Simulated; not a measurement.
# Bands by layer and vacuum level of the (111) face of fcc Sr (6-atom slab)

Wanted: the bands by layer, the work function or ionisation potential, and valence spectra of the (111) face of fcc Sr (6-atom slab).

Calculated with an electronic-structure code; DFT, PBEsol, plane-wave PAW, default files, scalar-relativistic.

## Step 1: The starting structure

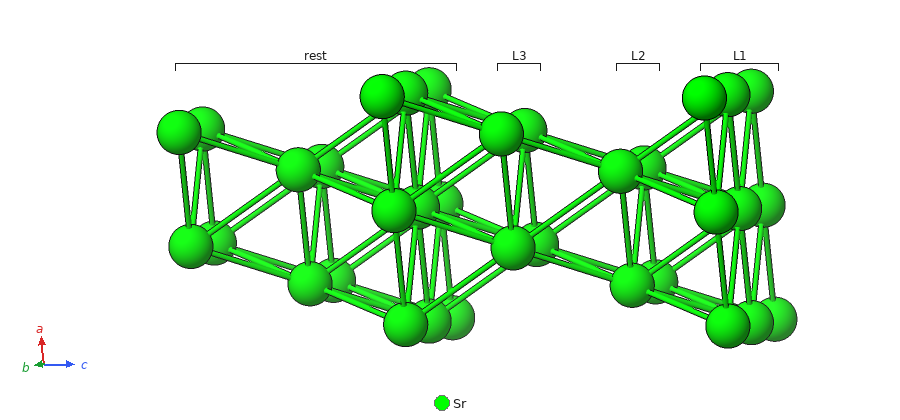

The cell as given, from the side, with the c axis across the page (strontium green). 2×2×1 cells are drawn. Some periodic images of atoms are drawn too.

The cell holds 6 atoms: 6 Sr. Cell: a = 4.303 Å, b = 4.303 Å, c = 30.565 Å, α = 90.0°, β = 90.0°, γ = 60.0°. It derives from Sr. How the cell was made: stoichiometric; both faces alike. Regions: L1, 1 atom (1 Sr); L2, 1 atom (1 Sr); L3, 1 atom (1 Sr); rest, 3 atoms (3 Sr). Vacuum lies along c.

## Step 2: Relaxation

Levels and vacuum steps follow bond lengths, so the atoms are relaxed first. 2 atoms are held to stand for the bulk.

Input file input.yaml:

```yaml
crystal:
  lattice:
    - [4.3025326315, 0.0, 0.0]
    - [2.1512663157, 3.7261025595, 0.0]
    - [0.0, 0.0, 30.5650159147]
  atoms:
    - { symbol: Sr, position: [0.0, 0.0, 0.78733857] }
    - { symbol: Sr, position: [0.333333333, 0.333333333, 0.672403142] }
    - { symbol: Sr, position: [0.666666667, 0.666666667, 0.557467714] }
    - { symbol: Sr, position: [1.0, 0.0, 0.442532286] }
    - { symbol: Sr, position: [0.333333333, 0.333333333, 0.327596858] }
    - { symbol: Sr, position: [0.666666667, 0.666666667, 0.21266143] }
kpoints:
  mp_grid: { grid: [12, 12, 1] }
scf:
  occupations: { method: fermi_dirac, width: 0.05 }
  n_extra_bands: 8
hamiltonian:
  xc: pbesol
  pseudopotentials: { kind: paw }
output:
  forces: true
  write_potential: true
  volumetric_format: []
relax:
  f_tol: 0.03
  max_steps: 45
  constraints: [{ sites: [2, 3] }]
```

Command:

```sh
$ dft run input.yaml --threads 4 --pin off --max-ram 10240MiB --backend cpu --events-out ev --progress --plain --runs-dir out
```

Numbers of over 12 decimals in the logs are rounded to 6 here.

The program printed:

```text
scf.n_extra_bands = 8 over 30 filled bands (N_el = 60.0): the run solves 38 bands
Engine: dft, x86_64-unknown-linux-gnu
Pseudopotentials: kind: paw
Pseudopotential: Sr, paw, valence charge 10, recommended cutoff 420 eV (normal), Sr.paw
Functional definition: PBEsol
  exchange = pbesol_x
  correlation = pbesol_c
Crystal: 6 atoms, lattice volume = 490.008 Å³
Basis set: ecut = 420 eV, 9517 PW (Γ), exchange–correlation on 60×60×432 points (8 copies of the dense FFT grid, shifted against one another)
Bands: 38, of which v1, the nominal top of the filled ones, is band 30 counted from 1 (29 counted from 0)
Symmetry: 12 space group operations
Space group: P-3m1 (ITA 164), of the structure as read, at distance tolerance 7.9e-5 Å
k-points: 19 of 144
Non-local potential: Sr, projectors of the file, l = 0: 3, l = 1: 2, l = 2: 2
PAW form: soft (Blöchl's): semilocal exchange-correlation on the pseudo side does not see the compensation charge
PAW frozen core: Sr, regenerated for the run's functional, and the local potential with it (the file was generated under x = pbe(κ = 0.804, μ = 0.219515), c = pbe(β = 0.066725))
PAW one-centre angular grid: Sr, 110 points (default); XC on 64 Gauss nodes
Initial density: superposition of atomic densities (neutral atoms: chi_scale 0, normalization atom), corrected by the library's trained network
Initial wavefunctions: pseudopotential atomic-orbital guess
Functional: x = pbesol(κ = 0.804, μ = 0.123457), c = pbesol(β = 0.046)
SCF iter   1: F=—  HF=-20952.533233 eV  |F-HF|=—  |Δ(HF+E_count)|=         —  Δρ=2.77e-3  dr2=2.98e0  ethr=1.77e-3  ⟨swp⟩=14.3  Hψ=4664  notcnv=0
preconditioner: auto → LDOS  [metal: Δε(μ)=0.011 eV  Ē_g=1.872 eV  σ=0.050 eV  W_gap=0.06  n_scr=72 (ndim 8)  ℏωp=5.8 eV  f_vac=0.265  D(μ)=8.85/eV (n_scr^D=58)  β→1.0]
SCF iter   2: F=—  HF=-20952.474729 eV  |F-HF|=—  |Δ(HF+E_count)|=   5.85e-2  Δρ=8.62e-4  dr2=1.38e-2  ethr=1.77e-3  ⟨swp⟩=1.4  Hψ=882  notcnv=0
SCF iter   3: F=—  HF=-20952.474487 eV  |F-HF|=—  |Δ(HF+E_count)|=   2.42e-4  Δρ=3.72e-4  dr2=7.33e-3  ethr=2.30e-5  ⟨swp⟩=2.8  Hψ=1222  notcnv=0  defer=1
SCF iter   4: F=—  HF=-20952.474370 eV  |F-HF|=—  |Δ(HF+E_count)|=   1.17e-4  Δρ=1.06e-4  dr2=8.80e-4  ethr=1.22e-5  ⟨swp⟩=1.0  Hψ=722  notcnv=0
iter 5 did not close the SCF: its close was put off for the readings that it lacked (scf_convergence_deferred on its scf_iter line)
SCF iter   5: F=-20952.474348 eV  HF=-20952.474363 eV  |F-HF|=1.44e-5  |Δ(HF+E_count)|=   7.25e-6  Δρ=3.07e-5  dr2=2.06e-5  ethr=1.47e-6  ⟨swp⟩=1.4  Hψ=742  notcnv=0
SCF iter   6: F=-20952.474366 eV  HF=-20952.474367 eV  |F-HF|=1.42e-6  |Δ(HF+E_count)|=   4.58e-6  Δρ=1.09e-5  dr2=1.92e-6  ethr=3.44e-8  ⟨swp⟩=11.6  Hψ=6929  notcnv=0
SCF 1 converged in 6 iterations: F = -20952.474366 eV  dr2 = 1.92e-6
  greatest PAW one-centre occupation: 0.988 electrons in one spin orbital (limit 2), on the Sr atom at site 5 (counted from 0), in its partial waves of l = 0
relax step   1: F+E_penalty+E_count = -20952.47436596 eV  Δ(F+E_penalty+E_count) = +0.000e0 eV  max|allowed force component| = 1.486e-1 eV/Å  Δτ_max = 0.0000 Å  (6 SCF iters, dr2 threshold 2.25e-5 eV, accepted)
Initial density: handed on by an earlier stage of this run
Initial wavefunctions: those handed on with the density
iter 1 solved again at ethr=4.71e-4 eV; its pass at ethr=3.10e-3 eV (dr2=2.82e-1 eV) is discarded
SCF iter   1: F=—  HF=-20952.512650 eV  |F-HF|=—  |Δ(HF+E_count)|=         —  Δρ=1.33e-3  dr2=2.14e-1  ethr=4.71e-4  ⟨swp⟩=1.3  Hψ=3084  notcnv=0
preconditioner: auto → LDOS  [metal: Δε(μ)=0.063 eV  Ē_g=1.914 eV  σ=0.050 eV  W_gap=0.29  n_scr=72 (ndim 8)  ℏωp=5.8 eV  f_vac=0.278  D(μ)=8.04/eV (n_scr^D=34)  β→1.0]
SCF iter   2: F=—  HF=-20952.503570 eV  |F-HF|=—  |Δ(HF+E_count)|=   9.08e-3  Δρ=4.42e-4  dr2=5.44e-3  ethr=3.57e-4  ⟨swp⟩=2.3  Hψ=845  notcnv=0
SCF iter   3: F=—  HF=-20952.503586 eV  |F-HF|=—  |Δ(HF+E_count)|=   1.61e-5  Δρ=1.63e-4  dr2=4.22e-4  ethr=9.07e-6  ⟨swp⟩=2.4  Hψ=1233  notcnv=0
SCF iter   4: F=—  HF=-20952.503233 eV  |F-HF|=—  |Δ(HF+E_count)|=   3.53e-4  Δρ=6.33e-5  dr2=6.95e-5  ethr=7.04e-7  ⟨swp⟩=2.1  Hψ=1194  notcnv=0
SCF iter   5: F=—  HF=-20952.503231 eV  |F-HF|=—  |Δ(HF+E_count)|=   2.13e-6  Δρ=1.84e-5  dr2=4.48e-6  ethr=1.16e-7  ⟨swp⟩=2.0  Hψ=1207  notcnv=0
SCF iter   6: F=-20952.503231 eV  HF=-20952.503231 eV  |F-HF|=1.19e-7  |Δ(HF+E_count)|=   1.55e-7  Δρ=6.35e-6  dr2=5.63e-7  ethr=2.30e-9  ⟨swp⟩=13.2  Hψ=6595  notcnv=0
SCF 2 converged in 6 iterations: F = -20952.503231 eV  dr2 = 5.63e-7
  Residual-converged pass: ⟨swp⟩=1.1  Hψ=799  notcnv=0  max |occ|·‖R‖ = 7.1e-9 eV (tolerance 1.0e-8 eV)  dr2=5.63e-7  dr2_onsite=1.31e-8  max |Δocc| = 2.9e-10
relax step   2: F+E_penalty+E_count = -20952.50323070 eV  Δ(F+E_penalty+E_count) = -2.886e-2 eV  max|allowed force component| = 1.036e-1 eV/Å  Δτ_max = 0.1359 Å  (6 SCF iters, dr2 threshold 1.38e-6 eV, accepted)
iter 1 solved again at ethr=5.94e-4 eV; its pass at ethr=3.10e-3 eV (dr2=3.57e-1 eV) is discarded
SCF iter   1: F=—  HF=-20952.542554 eV  |F-HF|=—  |Δ(HF+E_count)|=         —  Δρ=1.94e-3  dr2=3.01e-1  ethr=5.94e-4  ⟨swp⟩=1.1  Hψ=3282  notcnv=0
preconditioner: auto → LDOS  [metal: Δε(μ)=0.087 eV  Ē_g=1.925 eV  σ=0.050 eV  W_gap=0.41  n_scr=72 (ndim 8)  ℏωp=5.8 eV  f_vac=0.293  D(μ)=7.13/eV (n_scr^D=14)  β→1.0]
SCF iter   2: F=—  HF=-20952.524154 eV  |F-HF|=—  |Δ(HF+E_count)|=   1.84e-2  Δρ=7.95e-4  dr2=3.68e-2  ethr=5.02e-4  ⟨swp⟩=3.0  Hψ=1013  notcnv=0
SCF iter   3: F=—  HF=-20952.521802 eV  |F-HF|=—  |Δ(HF+E_count)|=   2.35e-3  Δρ=2.26e-4  dr2=9.37e-4  ethr=6.13e-5  ⟨swp⟩=2.2  Hψ=1231  notcnv=0
SCF iter   4: F=—  HF=-20952.521897 eV  |F-HF|=—  |Δ(HF+E_count)|=   9.56e-5  Δρ=8.16e-5  dr2=1.37e-4  ethr=1.56e-6  ⟨swp⟩=2.0  Hψ=1154  notcnv=0
SCF iter   5: F=—  HF=-20952.521890 eV  |F-HF|=—  |Δ(HF+E_count)|=   7.16e-6  Δρ=1.82e-5  dr2=6.36e-6  ethr=2.29e-7  ⟨swp⟩=2.0  Hψ=1192  notcnv=0
SCF iter   6: F=—  HF=-20952.521526 eV  |F-HF|=—  |Δ(HF+E_count)|=   3.64e-4  Δρ=6.21e-6  dr2=5.70e-7  ethr=1.06e-8  ⟨swp⟩=2.7  Hψ=1259  notcnv=0
SCF iter   7: F=—  HF=-20952.521526 eV  |F-HF|=—  |Δ(HF+E_count)|=   1.15e-7  Δρ=2.87e-6  dr2=1.28e-7  ethr=1.67e-10  ⟨swp⟩=11.8  Hψ=5907  notcnv=0
SCF iter   8: F=-20952.521526 eV  HF=-20952.521526 eV  |F-HF|=1.94e-9  |Δ(HF+E_count)|=   1.39e-8  Δρ=6.49e-7  dr2=4.87e-9  ethr=1.67e-10  ⟨swp⟩=10.8  Hψ=5159  notcnv=0
SCF 3 converged in 8 iterations: F = -20952.521526 eV  dr2 = 4.87e-9
relax step   3: F+E_penalty+E_count = -20952.52152627 eV  Δ(F+E_penalty+E_count) = -1.830e-2 eV  max|allowed force component| = 4.524e-2 eV/Å  Δτ_max = 0.1947 Å  (8 SCF iters, accepted)
SCF iter   1: F=—  HF=-20952.525372 eV  |F-HF|=—  |Δ(HF+E_count)|=         —  Δρ=7.22e-4  dr2=1.34e-1  ethr=5.62e-4  ⟨swp⟩=4.4  Hψ=1611  notcnv=0
preconditioner: auto → LDOS  [metal: Δε(μ)=0.080 eV  Ē_g=1.914 eV  σ=0.050 eV  W_gap=0.36  n_scr=72 (ndim 8)  ℏωp=5.8 eV  f_vac=0.292  D(μ)=7.12/eV (n_scr^D=14)  β→1.0]
SCF iter   2: F=—  HF=-20952.523078 eV  |F-HF|=—  |Δ(HF+E_count)|=   2.29e-3  Δρ=2.57e-4  dr2=1.15e-2  ethr=2.24e-4  ⟨swp⟩=2.4  Hψ=934  notcnv=0
SCF iter   3: F=—  HF=-20952.522908 eV  |F-HF|=—  |Δ(HF+E_count)|=   1.70e-4  Δρ=8.21e-5  dr2=1.35e-4  ethr=1.92e-5  ⟨swp⟩=1.2  Hψ=725  notcnv=0
SCF iter   4: F=—  HF=-20952.522960 eV  |F-HF|=—  |Δ(HF+E_count)|=   5.28e-5  Δρ=4.62e-5  dr2=3.32e-5  ethr=2.25e-7  ⟨swp⟩=2.9  Hψ=1047  notcnv=0
SCF iter   5: F=—  HF=-20952.522577 eV  |F-HF|=—  |Δ(HF+E_count)|=   3.83e-4  Δρ=9.93e-6  dr2=1.15e-6  ethr=5.53e-8  ⟨swp⟩=2.0  Hψ=902  notcnv=0
SCF iter   6: F=—  HF=-20952.522577 eV  |F-HF|=—  |Δ(HF+E_count)|=   1.74e-7  Δρ=3.97e-6  dr2=3.19e-7  ethr=1.67e-10  ⟨swp⟩=12.4  Hψ=6188  notcnv=0
SCF iter   7: F=-20952.522577 eV  HF=-20952.522577 eV  |F-HF|=7.73e-9  |Δ(HF+E_count)|=   1.29e-8  Δρ=8.91e-7  dr2=8.64e-9  ethr=1.67e-10  ⟨swp⟩=11.2  Hψ=5349  notcnv=0
SCF 4 converged in 7 iterations: F = -20952.522577 eV  dr2 = 8.64e-9
relax step   4: F+E_penalty+E_count = -20952.52257708 eV  Δ(F+E_penalty+E_count) = -1.051e-3 eV  max|allowed force component| = 2.152e-2 eV/Å  Δτ_max = 0.0575 Å  (7 SCF iters, accepted)
NSCF: frozen V_eff on 19 k-points
the band table was solved once a step of the walk had ended and its energy, with any forces and stress, was formed, with the checks that follow a solve (3868 applications of the Hamiltonian). They found nothing against the state; the energy, forces and stress were not computed again (output.eigenvalues in the input reference)
WARN: The output density's exchange-correlation potential varies sharply where the density is thin. Do not read a vacuum level from v_tot or v_xc, or from such a field of the output density. On a cell that repeats whose density bears no net charge and no dipole along the vacuum's axis use v_es (v_loc + v_h of the components); under efield.dipole_correction with no amplitude use v_es + v_field, which holds any externa [...]
SCF converged after 7 iterations
Free energy (F): -20952.522577 eV
Harris-Foulkes:  -20952.522577 eV  (|F-HF|=7.73e-9)
Internal energy: -20952.460606 eV  (E = F + TS)
E sigma→0 (E₀):  -20952.491592 eV
Entropy (-TS):   -0.061971 eV (-10.328 meV/atom)
Fermi energy:    2.606793 eV
--- Per-component energies (eV) ---
  E_band       = -968.132531
  E_kinetic    = 1446.890302
  E_local      = -16802.083839  (includes V_loc(G=0)·N_el)
  E_nonlocal   = 1226.204728
  E_hartree    = 7180.459620
  E_xc         = -1015.395689
  E_vxc        = -949.687448  (∫ρ·V_xc dr)
  E_paw        = -15867.485969  (= ΣΔE_a)
  E_vpaw       = -250.378916  (= ΣTr[D̂ρ^β])
  E_aug_tail   = -0.000008  (compensation charges beyond the density's cutoff)
  E_ewald      = 2878.144165
  E_core_change = 0.806084  (= ΣΔE_core)
  E_smearing   = -0.061971  (= −TS)
  E_closure    = 0.000000  (closes the sum)
  Σ components = -20952.522577   (vs F -20952.522577, Δ=0.00e0)
--- Forces (eV/Å), atoms counted from 1 ---
  atom   1  Sr     0.00000000     0.00000000    -0.00518676
  atom   2  Sr     0.00000000     0.00000000     0.02152191
  atom   3  Sr    -0.00000000     0.00000000    -0.11417446
  atom   4  Sr     0.00000000    -0.00000000     0.11417446
  atom   5  Sr    -0.00000000    -0.00000000    -0.02152191
  atom   6  Sr    -0.00000000    -0.00000000     0.00518676
  max |Σ_I F_I| component: 1.71e-17 eV/Å
--- Band table (eV; the first three rows and the last of 19) ---
  k-point 0: bands = [... 26 lower, -0.3571, 0.1610, 0.7858, 1.2947, 2.7607, 2.8932, 3.1590, 3.6376, ... 4 higher]
  k-point 1: bands = [... 26 lower, -0.2640, 0.2523, 0.8759, 1.3904, 2.7655, 2.9199, 3.1769, 3.6298, ... 4 higher]
  k-point 2: bands = [... 26 lower, 0.0057, 0.5149, 1.1318, 1.6599, 2.7696, 2.9887, 3.2300, 3.5922, ... 4 higher]
  k-point 18: bands = [... 26 lower, 2.3892, 2.3920, 2.5085, 2.5085, 2.6831, 2.6831, 2.7031, 2.9238, ... 4 higher]
--- Relaxed structure (4 steps of the walk, 4 accepted, 0 SCFs on fresh bases) ---
  F+E_penalty+E_count = -20952.52257708 eV   max|allowed force component| = 2.152e-2 eV/Å
  atoms:
    - { symbol: Sr, position: [-7.242836916709271e-18, 9.053546145865549e-18, 0.775409] }
    - { symbol: Sr, position: [0.333333, 0.333333, 0.667192] }
    - { symbol: Sr, position: [0.666667, 0.666667, 0.557467714] }
    - { symbol: Sr, position: [1.000000, 0.0, 0.442532] }
    - { symbol: Sr, position: [0.333333, 0.333333, 0.332808] }
    - { symbol: Sr, position: [0.666667, 0.666667, 0.224591] }
```

Elapsed: 11 s, on 4 threads of AMD EPYC 9R14 (Zen 4), shared host; peak memory 1 GiB; 44 s of CPU time.

Step by step:

```
step  energy less that of the first step (eV)  largest force component (eV/Å)
   1                                   0.0000                          0.1486
   2                                  -0.0289                          0.1036
   3                                  -0.0472                          0.0452
   4                                  -0.0482                          0.0215
```

Forces are held to the 12 operations that the run works with; a distortion that breaks them can't arise in this run.

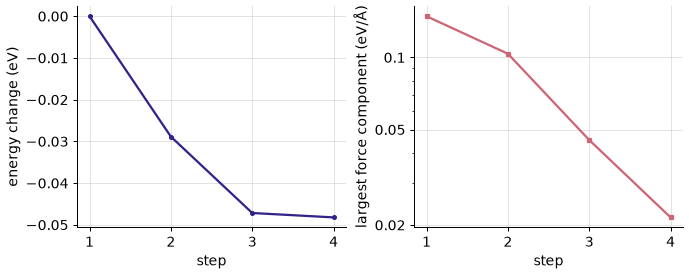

Energy and largest force along the relaxation.

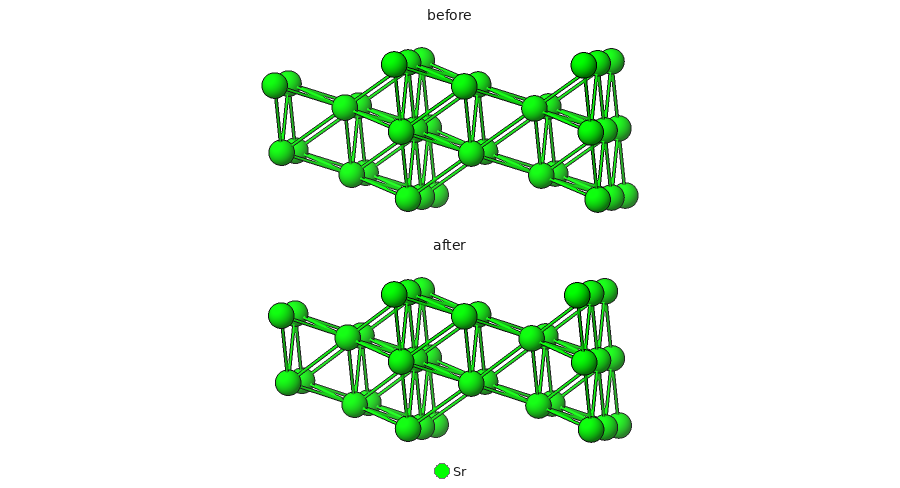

Before and after, at one scale.

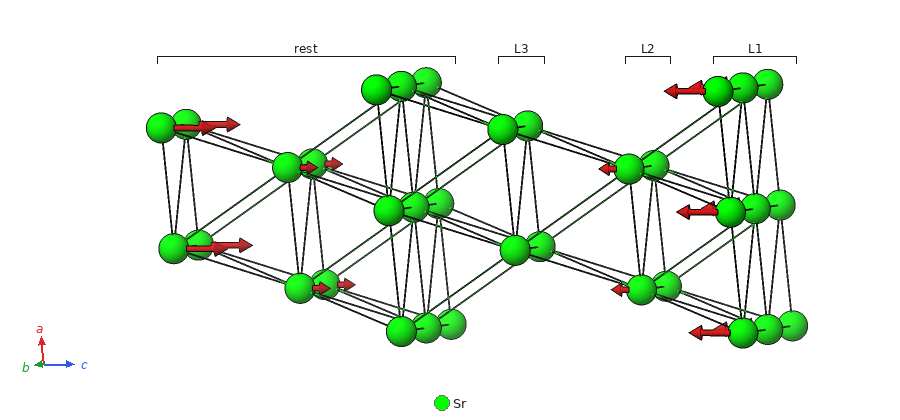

Displacements in the relaxation, exaggerated; the longest in the cell stands for 0.36 Å. 2×2×1 cells are drawn. Some periodic images of atoms are drawn too.

The atoms that moved most (Å):

| atom | dx | dy | dz | length |
| --- | --- | --- | --- | --- |
| Sr6 | 0.000 | 0.000 | 0.365 | 0.365 |
| Sr1 | 0.000 | 0.000 | -0.365 | 0.365 |
| Sr2 | 0.000 | 0.000 | -0.159 | 0.159 |
| Sr5 | 0.000 | 0.000 | 0.159 | 0.159 |

The relaxed structure:

```xyz
6
Lattice="4.3025 0.0000 0.0000 2.1513 3.7261 0.0000 0.0000 0.0000 30.5650" Properties=species:S:1:pos:R:3
Sr    0.0000    0.0000   23.7004
Sr    2.1513    1.2420   20.3927
Sr    4.3025    2.4841   17.0390
Sr    4.3025    0.0000   13.5260
Sr    2.1513    1.2420   10.1723
Sr    4.3025    2.4841    6.8646
```

This step gave:

```
free energy               : -20952.5226 eV
energy at zero smearing   : -20952.4916 eV
smearing term TS          : 0.06197 eV
Fermi energy              : 2.607 eV
symmetry operations       : 12
work function, upper face : 2.595 eV
work function, lower face : 2.595 eV
```

The relaxation ends 8.0 meV an atom lower, with a largest force component of 0.022 eV/Å on the free atoms.

[end of part 1 of 2]

[Logs are printed without paths, hosts, clocks, repeated set-up lines and the standing remarks that a program may print on its own settings, such as how far it seeks lower states.]

[Hosts, paths, dates, database ids (printed as entryN), source tags and the programs' standing remarks are cut or masked in the printed files.]

[Maps of the electrostatic potential energy from the program leave out the sawtooth potential of an applied field or a dipole correction, so their vacuum need not be flat; work functions include it.]
